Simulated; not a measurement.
# MgO (Fm-3m): I_O, q = +1, part 2 of 2

One charge state (+1) of a substitutional impurity in MgO (Fm-3m), run in a cell of 54 host atoms with 1 O taken out and 1 I put in.

Plane-wave PAW DFT, r2SCAN; relaxation and single points of a defect supercell at fixed charge in a uniform background.

So far: The structure; Relaxation, r2SCAN.

## (3) Levels and charges at this geometry

Level of this step: plane-wave PAW DFT, r2SCAN; single point of a charged defect supercell on the structure relaxed with r2SCAN; PAW set soft_1.

The relaxed structure is kept and the sampling changed to a 2×2×2 shifted mesh. This run also reports how far each state near the gap is spread.

The sampling is now a 2×2×2 shifted mesh.

File qp1.point/input.yaml:

```yaml
crystal:
  checkpoint: "../qp1.relax.run"
  host: checkpoint
total_charge: 1
basis:
  ecutwfc: 500
  xc_grid: 2
hamiltonian:
  xc: r2scan
  pseudopotentials: { kind: paw, paw: { folder: soft_1 } }
kpoints:
  mp_grid: { grid: [2, 2, 2], shift: [0.5, 0.5, 0.5] }
scf:
  occupations: { method: fermi_dirac, width: 0.01 }
  max_iter: 60
output:
  forces: true
  eigenvalues: true
  charged_corrections:
    epsilon: 3.24
    static_epsilon: 10.37
    defect_position: [0.5, 0.5, 0.5]
  eigenstates: { localisation: true }
  populations: true
  band_densities: [{ bands: [v1, v1] }, { bands: [c1, c1] }]
  write_density: true
  write_potential: true
  volumetric_format: npy
checkpoint:
  read: "../qp1.relax.run"
  write: "../qp1.point.run"
  compress: false
  write_wavefunctions: false
  write_every: 100000
```

Started as:

```
dft run input.yaml --threads 4 --pin off --max-ram 7536MiB --backend cpu --events-out ev --progress --plain --runs-dir out
```

Numbers of over 12 decimals in the logs are rounded to 6 here.

Log:

```text
[...]
Warning: at least one further symmetry operation maps every atom of the structure, as the run holds it, onto an atom to within 2.40e-5 (fractional), and is not used: no operation is sought that the atoms, as the run holds them, miss by more than 2.00e-5, [...]
crystal.checkpoint: the structure is that of <dir>, a `relax` run, at its step 6: its result, under r2scan at a charge of 1 e; 54 atoms read, 0 with a starting moment; crystal.structure_sha256 for this input is
[...]
Crystal: 54 atoms, lattice volume = 502.776 Å³
Basis set: ecut = 500 eV, 12675 PW (Γ), exchange–correlation on 144×144×144 points (8 copies of the dense FFT grid, shifted against one another)
Bands: 275, of which v1, the nominal top of the filled ones, is band 221 counted from 1 (220 counted from 0)
Symmetry: 1 space group operations
[...]
k-points: 4 of 8 (time reversal used)
[...]
SCF iter   6: F=-74415.818040 eV  HF=-74415.818040 eV  |F-HF|=1.02e-8  |Δ(HF+E_count)|=   6.99e-8  Δρ=5.49e-6  dr2=9.97e-8  dr2_τ=9.00e-9  ethr=2.26e-11  ⟨swp⟩=12.8  Hψ=8619  notcnv=0
SCF 1 converged in 6 iterations: F = -74415.818040 eV  dr2 = 9.97e-8
[...]
SCF converged after 6 iterations
Free energy (F): -74415.818040 eV
[...]
Internal energy: -74415.818040 eV  (E = F + TS)
E sigma→0 (E₀):  -74415.818040 eV
Fermi energy:    11.747143 eV
[...]
--- Forces (eV/Å), atoms counted from 1 ---
  atom   1  Mg     0.00055811    -0.00050555     0.00044980
  atom   2  O     -0.00309818    -0.00360489    -0.00316502
  [... 19 atoms left out ...]
  atom  22  O     -0.00549455     0.00332428    -0.00665440
  [... 1 atom left out ...]
  atom  24  O      0.00055893     0.00204152    -0.00161577
  [... 3 atoms left out ...]
  atom  28  I      0.00042183    -0.00038633     0.00060590
  atom  29  Mg    -0.00048891    -0.00105461     0.01011612
  [... 3 atoms left out ...]
  atom  33  Mg    -0.00025185     0.00982237    -0.00028543
  [... 1 atom left out ...]
  atom  35  Mg    -0.00827435     0.00000880     0.00064750
  [... 4 atoms left out ...]
  atom  40  O     -0.00152498     0.00290109     0.00045397
  [... 4 atoms left out ...]
  atom  45  Mg     0.00992456    -0.00115844     0.00006265
  [... 1 atom left out ...]
  atom  47  Mg     0.00103897    -0.01053623     0.00101551
  [... 3 atoms left out ...]
  atom  51  Mg     0.00117931    -0.00013364    -0.00931279
  [... 3 atoms left out ...]
  max |Σ_I F_I| component: 3.72e-2 eV/Å
--- Charged-cell corrections in eV (Makov–Payne, q = +1.000 e, ε = 3.240 of the electrons, 10.370 with the ions) ---
[...]
E_corr1          = +0.807157  (monopole, q²α_M/2εL)
  F Makov-Payne    = n/a  (the rows are of the electrons' constant alone; dft place-levels tells what screens the charge)
[...]
--- Band table (eV) ---
[...]
[... further k-points left out ...]
--- Löwdin populations: 54 sites ---
  site symbol       q [e]
     0     Mg      8.4119
     1      O      7.4199
  [... 19 atoms left out ...]
    21      O      7.4213
  [... 1 atom left out ...]
    23      O      7.4215
  [... 3 atoms left out ...]
    27      I     17.5209
    28     Mg      8.4414
  [... 3 atoms left out ...]
    32     Mg      8.4413
  [... 1 atom left out ...]
    34     Mg      8.4413
  [... 4 atoms left out ...]
    39      O      7.4215
  [... 4 atoms left out ...]
    44     Mg      8.4413
  [... 1 atom left out ...]
    46     Mg      8.4414
  [... 3 atoms left out ...]
    50     Mg      8.4413
  [... 3 atoms left out ...]
  spilling = 0.008450 (of n_electrons = 442.000000)
--- Band densities, each state counted as filled ---
  window                                       electrons  max residual (eV)  cut levels
  bands: [v1, v1]                               2.000000             2.9e-9           1
  bands: [c1, c1]                               2.000000             1.7e-4           0
```

Elapsed: 70 s, on 4 threads of Arm Neoverse V1, shared host; peak memory 3.5 GiB.

Reading the cycles: dr2 is the Hartree energy of the density residual (eV), the measure of convergence; HF is the Harris–Foulkes estimate of the energy, which meets the free energy F at convergence.

Under r2SCAN at a 2×2×2 shifted mesh the largest force component on this structure is 0.02 eV/Å.

From eigenstates.tsv, first k-point; energies on the run's zero. The participation number counts the atoms that a state is spread over, of 54; bands count from 0.

| spin | band | energy (eV) | occupation | participation | largest share on | share |
| --- | --- | --- | --- | --- | --- | --- |
| both | 215 | 7.991 | 2.00 | 17.1 | O2 | 0.11 |
| both | 216 | 8.140 | 2.00 | 23.1 | O20 | 0.07 |
| both | 217 | 8.140 | 2.00 | 23.1 | O8 | 0.07 |
| both | 218 | 8.494 | 2.00 | 8.7 | I28 | 0.24 |
| both | 219 | 8.825 | 2.00 | 8.9 | I28 | 0.21 |
| both | 220 | 8.825 | 2.00 | 8.9 | I28 | 0.21 |
| both | 221 | 14.662 | 0.00 | 53.2 | O6 | 0.02 |
| both | 222 | 16.416 | 0.00 | 51.1 | I28 | 0.04 |
| both | 223 | 16.820 | 0.00 | 43.2 | I28 | 0.06 |
| both | 224 | 16.823 | 0.00 | 30.1 | I28 | 0.11 |
| both | 225 | 16.823 | 0.00 | 30.1 | I28 | 0.11 |

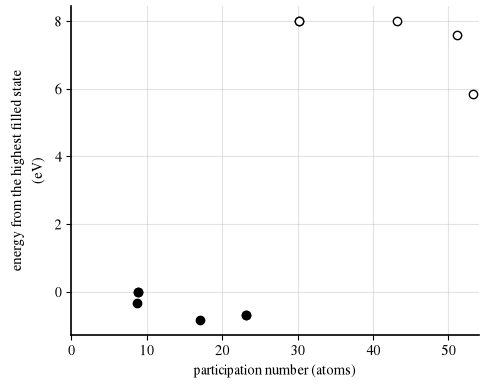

States next to the filling edge at the first k-point: energy against spread. Filled marks are occupied, open marks empty.

Under r2SCAN at the first k-point of a 2×2×2 shifted mesh, the highest filled state is spread over 9 of 54 atoms, and the lowest empty one, 5.84 eV above it, is spread over 53 of 54 atoms.

Löwdin populations of the atoms near the centre, and their excess over far atoms of the same element, which can also hold differences between inequivalent host sites (the log counts sites from 0):

| atom | distance from the centre (Å) | electrons | excess |
| --- | --- | --- | --- |
| I28 | 0.01 | 17.521 | - |
| Mg45 | 2.41 | 8.441 | 0.010 |
| Mg29 | 2.41 | 8.441 | 0.010 |
| Mg47 | 2.41 | 8.441 | 0.010 |
| Mg33 | 2.42 | 8.441 | 0.010 |
| Mg51 | 2.42 | 8.441 | 0.010 |
| Mg35 | 2.42 | 8.441 | 0.010 |
| O22 | 3.01 | 7.421 | -0.003 |

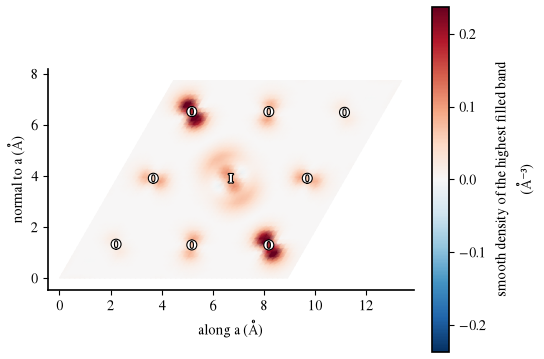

Smooth density of the highest filled band in the ac plane at fractional y = 0.500, through the centre, with atoms of O and I within 0.45 Å of it.

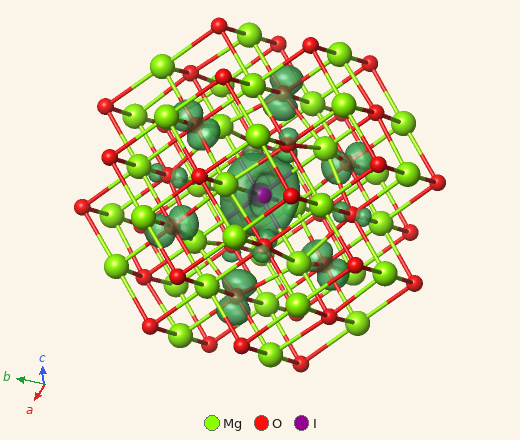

Surface of smooth density of the highest filled band = 0.043 Å⁻³, which holds about 50 % of the integral of its size. Atoms within 5.5 Å of the centre are drawn.

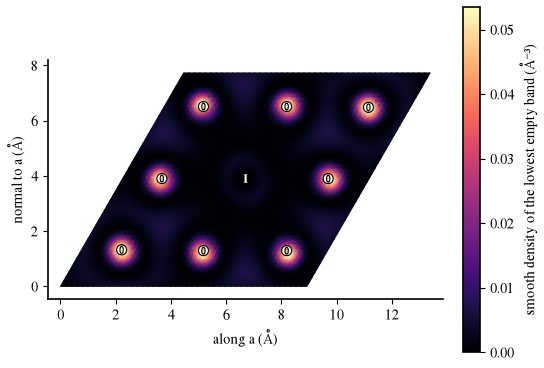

Smooth density of the lowest empty band in the ac plane at fractional y = 0.500, through the centre, with atoms of O and I within 0.45 Å of it.

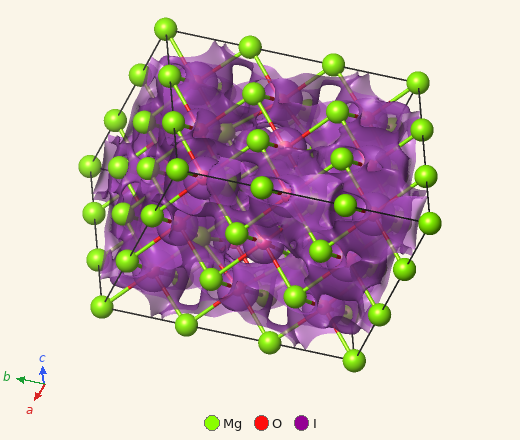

Surface of smooth density of the lowest empty band = 0.0037 Å⁻³, which holds about 70 % of the integral of its size. Bonds to atoms that aren't drawn are left out.

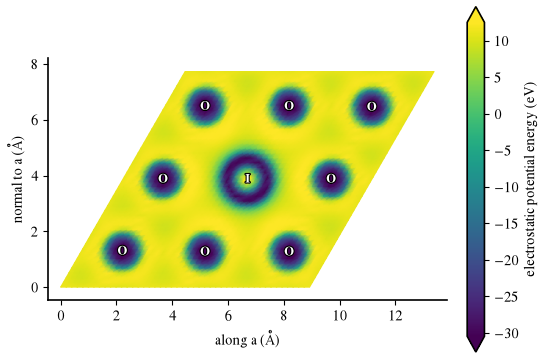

Electrostatic potential energy in the ac plane at fractional y = 0.500, through the centre, with atoms of O and I within 0.45 Å of it. With pseudopotentials it is smooth inside the atoms' cores, unlike the true potential.

## (4) Outcome

```json
{"charge": "+1", "total moment": "none, the run has no spin polarisation", "energy gained in the first finished relaxation of this state as set up": "9.83 eV, from the randomly displaced start", "largest displacement from the ideal sites": "0.31 Å", "neighbours of I28": "Mg 2.41, Mg 2.41, Mg 2.41, Mg 2.41, Mg 2.41, Mg 2.41 Å", "move of I28 off its site": "0.00 Å", "highest filled state at the first k-point": "spread over 9 of 54 atoms", "lowest empty state at the first k-point": "5.84 eV above it, spread over 53 of 54 atoms"}
```

What this shows: At charge +1 the cell relaxes by 9.83 eV from its start (a figure that depends in part on that start) in its first finished relaxation; after the last one (r2SCAN) atoms stand up to 0.31 Å from the ideal sites; at the first k-point the highest filled state is spread over 9 of 54 atoms and the lowest empty one lies 5.84 eV above it. The energy fell by 9.828 eV from the randomly displaced start; against the sites as typed, Mg45 ends farthest off, by 0.31 Å, once the mean shift is taken out. Limits: the images are only 8.9 Å apart; r2SCAN makes the gap too small and tends to spread out bound carriers; spin–orbit coupling, which can matter with heavy atoms, is left out.

[Logs are printed without paths, hosts, clocks, repeated set-up lines and the standing remarks that a program may print on its own settings, such as how far it seeks lower states.]

[Hosts, paths, dates, database ids (printed as entryN), source tags and the programs' standing remarks are cut or masked in the printed files.]

[A defect's name tells the site on which it was built; relaxed atoms can leave that site.]

[For some hosts the program warned that the k-mesh of the response run may be too coarse for force constants and the static dielectric constant; such warnings are not shown here.]
